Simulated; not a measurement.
# Charge state +1 of Ni_Al in Al2O3 (R-3c), part 2 of 2

Aim: the structure, spin and electronic states of Ni_Al in Al2O3 (R-3c) with charge +1. The model is a cell of 80 host atoms with 1 Al taken out and 1 Ni put in.

Plane-wave PAW DFT, PBEsol; relaxation and single points of a defect supercell at fixed charge in a uniform background.

So far: The starting structure; Relaxing the atoms, PBEsol.

## 2. Relaxing the atoms, PBEsol (continued)

Level of this step: plane-wave PAW DFT, PBEsol; relaxation of all atoms of a defect supercell at fixed charge in a uniform background; PAW set soft_1.

The steps of the relaxation:

| step | energy less that of the first step (eV) | largest force component (eV/Å) |
| --- | --- | --- |
| 1 | 0.0000 | 2.0004 |
| 2 | -1.4041 | 1.1445 |
| 3 | -2.2346 | 0.1425 |
| 4 | -2.2434 | 0.0473 |
| 5 | -2.2439 | 0.0064 |

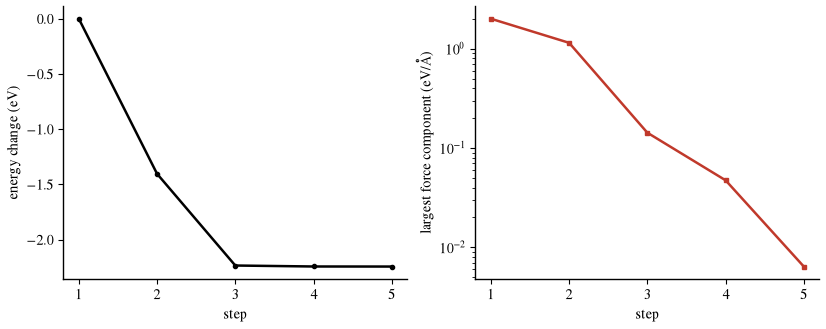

Energy and largest force along the relaxation.

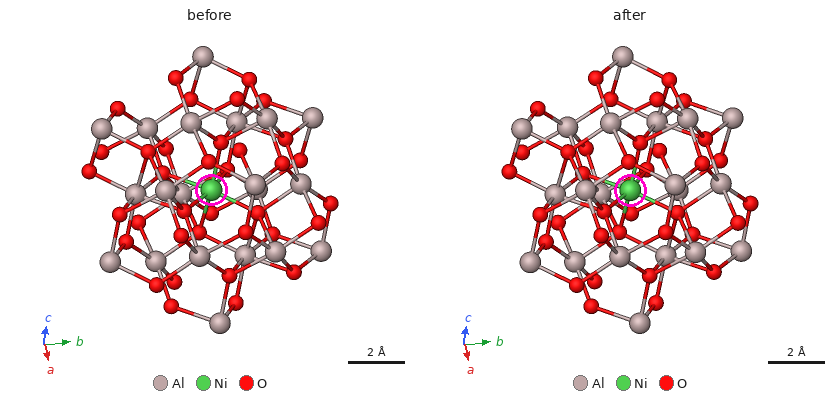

Before and after: the atoms that start within 5 Å of the centre. Ni2, which moves most, is ringed if it is among them.

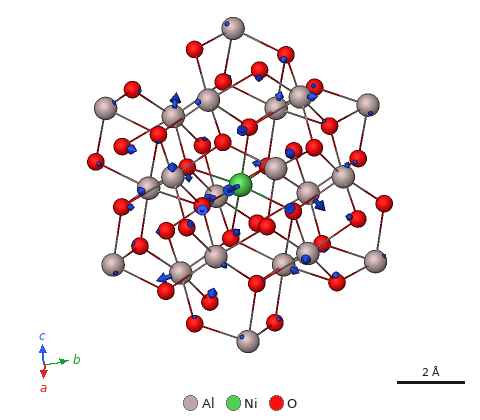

Displacements in the relaxation from the typed sites near the centre, exaggerated, the mean shift taken out; the longest in the cell stands for 0.10 Å.

The atoms that moved most (Å, from the sites as typed, ahead of the random displacement, the mean shift of all atoms taken out):

| atom | dx | dy | dz | length |
| --- | --- | --- | --- | --- |
| Ni2 | 0.000 | 0.000 | -0.103 | 0.103 |
| Al1 | 0.000 | 0.000 | -0.065 | 0.065 |
| Al44 | 0.038 | -0.010 | -0.008 | 0.040 |
| Al24 | -0.011 | 0.038 | -0.008 | 0.040 |
| Al14 | -0.027 | -0.028 | -0.008 | 0.040 |
| O26 | -0.007 | -0.010 | -0.035 | 0.038 |
| O49 | -0.006 | 0.011 | -0.035 | 0.037 |
| O20 | 0.012 | -0.001 | -0.035 | 0.037 |

The largest force component ends at 0.0064 eV/Å, within the tolerance of 0.02 eV/Å. The energy fell by 2.24 eV, counted from the randomly displaced start.

Neighbours of Ni2 at the end:

| atom | distance (Å) |
| --- | --- |
| O49 | 1.887 |
| O26 | 1.887 |
| O20 | 1.887 |
| O25 | 1.900 |
| O47 | 1.900 |
| O18 | 1.900 |
| Al1 | 2.618 |
| Al63 | 2.799 |
| Al53 | 2.799 |
| Al33 | 2.799 |

## 3. Single point

Defect states can disperse in a cell of this size, so the energy is taken again at a 2×2×2 shifted mesh, on the relaxed structure. This run also reports how far each state near the gap is spread.

The sampling is now a 2×2×2 shifted mesh.

File qp1.point/input.yaml:

```yaml
crystal:
  checkpoint: "../qp1.relax.run"
  host: checkpoint
total_charge: 1
basis:
  ecutwfc: 420
  xc_grid: 2
hamiltonian:
  xc: pbesol
  pseudopotentials: { kind: paw, paw: { folder: soft_1 }, xc_functional: pbe }
kpoints:
  mp_grid: { grid: [2, 2, 2], shift: [0.5, 0.5, 0.5] }
scf:
  occupations: { method: fermi_dirac, width: 0.01 }
  max_iter: 80
output:
  forces: true
  eigenvalues: true
  charged_corrections:
    epsilon: [3.29, 3.29, 3.26]
    static_epsilon: [9.66, 9.66, 11.75]
    defect_position: [0.426023, 0.426023, 0.426023]
  eigenstates: { localisation: true }
  populations: true
checkpoint:
  read: "../qp1.relax.run"
  write: "../qp1.point.run"
  compress: false
  write_wavefunctions: false
  write_every: 100000
```

Launch:

```sh
> dft run input.yaml --threads 4 --pin off --max-ram 15073MiB --backend cpu --events-out ev --progress --plain --runs-dir out
```

Numbers of over 12 decimals in the logs are rounded to 6 here.

The program printed:

```text
[...]
Warning: at least one further symmetry operation maps every atom of the structure, as the run holds it, onto an atom to within 2.33e-5 (fractional), and is not used: no operation is sought that the atoms, as the run holds them, miss by more than 2.00e-5, [...]
crystal.checkpoint: the structure is that of <dir>, a `relax` run, at its step 5: its result, under pbesol at a charge of 1 e; 80 atoms read, 0 with a starting moment; crystal.structure_sha256 for this input is
[...]
Crystal: 80 atoms, lattice volume = 684.717 Å³
Basis set: ecut = 420 eV, 13355 PW (Γ), exchange–correlation on 144×144×144 points (8 copies of the dense FFT grid, shifted against one another)
Bands: 279, of which v1, the nominal top of the filled ones, is band 199 counted from 1 (198 counted from 0)
Symmetry: 1 space group operations
[...]
k-points: 4 of 8 (time reversal used)
[...]
Stability of the state it starts from, as read at its close in the unpolarized treatment: not read negative (Ritz values of 1 − χ₀K, real part plus size of imaginary part, from 1.1 to 1.6, by its mixing steps under no symmetry)
[...]
iter 1 solved again at ethr=3.67e-7 eV; its pass at ethr=3.10e-3 eV (dr2=1.46e-3 eV) is discarded
[...]
SCF iter   6: F=-49114.453873 eV  HF=-49114.453873 eV  |F-HF|=3.75e-9  |Δ(HF+E_count)|=   3.73e-8  Δρ=1.12e-6  dr2=1.03e-8  ethr=2.51e-11  ⟨swp⟩=10.2  Hψ=5433  notcnv=0
SCF 1 converged in 6 iterations: F = -49114.453873 eV  dr2 = 1.03e-8
[...]
SCF converged after 6 iterations
Free energy (F): -49114.453873 eV
[...]
Internal energy: -49114.453873 eV  (E = F + TS)
E sigma→0 (E₀):  -49114.453873 eV
Fermi energy:    8.360472 eV
[...]
--- Forces (eV/Å), atoms counted from 1 ---
  atom   1  Al     0.00039386     0.00108036    -0.00305069
  atom   2  Ni    -0.00011348     0.00067759    -0.01115511
  [... 15 atoms left out ...]
  atom  18  O      0.00729345     0.00805086     0.00448391
  [... 1 atom left out ...]
  atom  20  O      0.00507585     0.01758140     0.00641076
  [... 4 atoms left out ...]
  atom  25  O      0.00229050    -0.01122213     0.00308030
  atom  26  O      0.01365729    -0.01311530     0.00781219
  [... 20 atoms left out ...]
  atom  47  O     -0.01062041     0.00186573     0.00360471
  [... 1 atom left out ...]
  atom  49  O     -0.01731370    -0.00471640     0.00685736
  [... 3 atoms left out ...]
  atom  53  Al    -0.00136417     0.00572990     0.01972918
  [... 9 atoms left out ...]
  atom  63  Al    -0.00401727    -0.00362447     0.01897713
  [... 17 atoms left out ...]
  max |Σ_I F_I| component: 7.54e-6 eV/Å
[...]
F Makov-Payne    = n/a  (the rows are of the electrons' constant alone; dft place-levels tells what screens the charge)
[...]
--- Band table (eV) ---
[...]
[... further k-points left out ...]
--- Löwdin populations: 80 sites ---
  site symbol       q [e]
     0     Al      1.7577
     1     Ni     16.7113
  [... 15 atoms left out ...]
    17      O      6.6665
  [... 1 atom left out ...]
    19      O      6.6763
  [... 4 atoms left out ...]
    24      O      6.6664
    25      O      6.6762
  [... 20 atoms left out ...]
    46      O      6.6664
  [... 1 atom left out ...]
    48      O      6.6763
  [... 3 atoms left out ...]
    52     Al      1.7579
  [... 9 atoms left out ...]
    62     Al      1.7579
  [... 17 atoms left out ...]
  spilling = 0.007554 (of n_electrons = 398.000000)
```

It took 71 s on 4 threads of Arm Neoverse V1, shared host; peak memory 3.7 GiB.

Under PBEsol at a 2×2×2 shifted mesh the largest force component on this structure is 0.02 eV/Å.

From eigenstates.tsv, first k-point; energies on the run's zero. The participation number counts the atoms that a state is spread over, of 80; bands count from 0.

| spin | band | energy (eV) | occupation | participation | largest share on | share |
| --- | --- | --- | --- | --- | --- | --- |
| both | 193 | 7.387 | 2.00 | 31.6 | O67 | 0.06 |
| both | 194 | 7.443 | 2.00 | 30.2 | Ni2 | 0.09 |
| both | 195 | 7.463 | 2.00 | 15.8 | Ni2 | 0.18 |
| both | 196 | 7.487 | 2.00 | 21.2 | Ni2 | 0.15 |
| both | 197 | 7.557 | 2.00 | 49.6 | O55 | 0.03 |
| both | 198 | 7.575 | 2.00 | 45.2 | Ni2 | 0.05 |
| both | 199 | 9.165 | 0.00 | 3.8 | Ni2 | 0.48 |
| both | 200 | 9.186 | 0.00 | 3.9 | Ni2 | 0.47 |
| both | 201 | 13.980 | 0.00 | 79.4 | Al1 | 0.01 |
| both | 202 | 15.459 | 0.00 | 78.7 | O16 | 0.01 |
| both | 203 | 16.524 | 0.00 | 74.1 | Al1 | 0.02 |

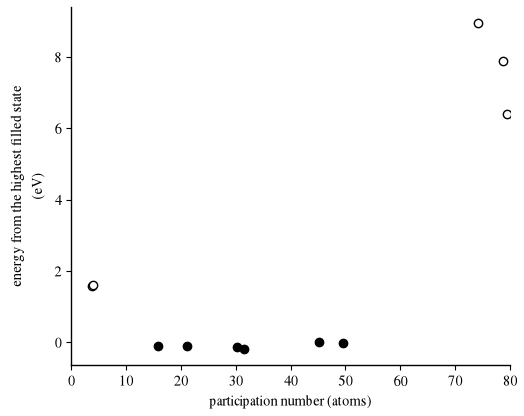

States next to the filling edge at the first k-point: energy against spread. Filled marks are occupied, open marks empty.

Under PBEsol at the first k-point of a 2×2×2 shifted mesh, the highest filled state is spread over 45 of 80 atoms, and the lowest empty one, 1.59 eV above it, is spread over 4 of 80 atoms.

Valence electrons by atom (Löwdin), nearest atoms first, with the excess over far atoms of the same element, which can also hold differences between inequivalent host sites (the log counts sites from 0):

| atom | distance from the centre (Å) | electrons | excess |
| --- | --- | --- | --- |
| Ni2 | 0.11 | 16.711 | - |
| O49 | 1.84 | 6.676 | -0.092 |
| O26 | 1.84 | 6.676 | -0.092 |
| O20 | 1.84 | 6.676 | -0.092 |
| O47 | 1.97 | 6.666 | -0.101 |
| O18 | 1.97 | 6.666 | -0.101 |
| O25 | 1.97 | 6.666 | -0.101 |
| Al1 | 2.73 | 1.758 | 0.019 |

## 4. Summary of results

| Property | Result |
| --- | --- |
| charge | +1 |
| total moment | none, the run has no spin polarisation |
| energy gained in the first finished relaxation of this state as set up | 2.24 eV, from the randomly displaced start |
| largest displacement from the ideal sites | 0.10 Å |
| neighbours of Ni2 | O 1.89, O 1.89, O 1.89, O 1.90, O 1.90, O 1.90 Å |
| correction by place-levels, image charge and alignment (PBEsol) | 0.32 eV |
| move of Ni2 off its site | 0.10 Å |
| highest filled state at the first k-point | spread over 45 of 80 atoms |
| lowest empty state at the first k-point | 1.59 eV above it, spread over 4 of 80 atoms |

At charge +1 the cell relaxes by 2.24 eV from its start (a figure that depends in part on that start) in its first finished relaxation; after the last one (PBEsol) atoms stand up to 0.10 Å from the ideal sites; at the first k-point the highest filled state is spread over 45 of 80 atoms and the lowest empty one lies 1.59 eV above it. place-levels (PBEsol) holds charge +1 at 0 μB (lowest), 2 μB (1.22 eV over the lowest) and 4 μB (2.03 eV over the lowest), and puts (+1/0) at 1.36 eV above the valence top, with a gap of 6.04 eV. The energy fell by 2.244 eV from the randomly displaced start; against the sites as typed, Ni2 ends farthest off, by 0.10 Å, once the mean shift is taken out. Against a neutral run at the same places, place-levels reads the difference in charge as narrow (1.31 Å where it is widest against the cell, wide from 1.36 Å); the carrier so read can be that of either run. What this leaves open: PBEsol makes the gap too small and tends to spread out bound carriers.

[Logs are printed without paths, hosts, clocks, repeated set-up lines and the standing remarks that a program may print on its own settings, such as how far it seeks lower states.]

[Hosts, paths, dates, database ids (printed as entryN), source tags and the programs' standing remarks are cut or masked in the printed files.]

[A defect's name tells the site on which it was built; relaxed atoms can leave that site.]

[For some hosts the program warned that the k-mesh of the response run may be too coarse for force constants and the static dielectric constant; such warnings are not shown here.]
